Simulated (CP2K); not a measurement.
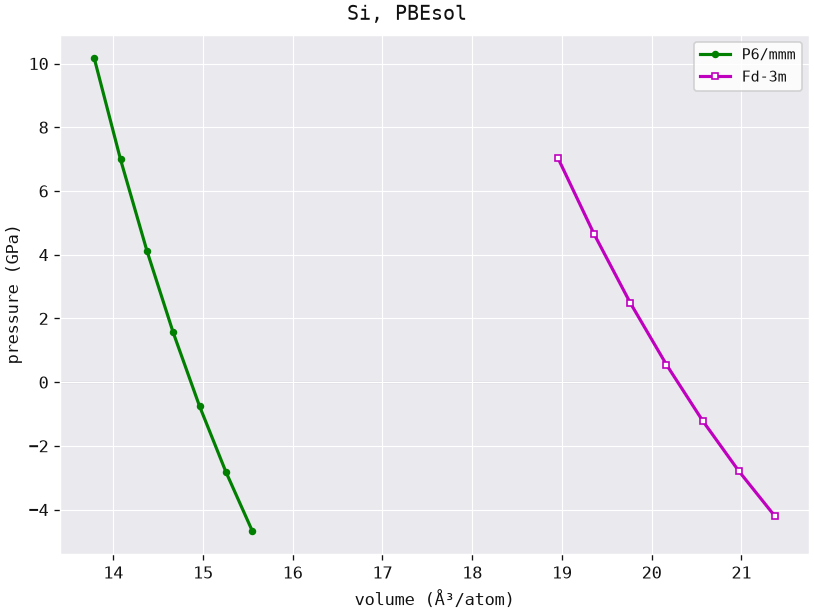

Plotted: pressure against volume, with one curve for each structure, for Si.

How it was computed, with CP2K 2026.2: DFT in Gaussian orbitals with a plane-wave density, no spin polarisation; energies at scaled volumes of the given cell, shape and fractions fixed, counted from the fit's minimum, third-order Birch-Murnaghan fit. Level: PBEsol.

- occupations: Fermi–Dirac
- smearing width: 0.05 eV
- potentials: GTH PBE with UZH TZVP basis
- density cutoff: 6123 eV

Settings that differ: P6/mmm: k mesh 12×12×11; Fd-3m: k mesh 8×8×8.

Q: Order the curves by fitted equilibrium volume, smallest first.

A: P6/mmm 14.863, Fd-3m 20.286 Å³/atom.

Q: Order the curves by fitted bulk modulus, smallest first.

A: Fd-3m 89.9, P6/mmm 114.7 GPa.

Q: For P6/mmm: how does the pressure vary with volume?

A: It falls from 10.17 GPa at volume 13.79 Å³/atom to −4.66 GPa at 15.55 Å³/atom, and changes sign near 14.87 Å³/atom.

Note: shape and atomic fractions are frozen while scaling, which makes layered, chain and framework solids too stiff.

Cost: of two timed runs behind this (PBEsol equation of state), the shorter took 3.3 min of wall time and the longer 3.6 min, on one thread of Arm Neoverse V2. The hosts were shared, so the times are rough.
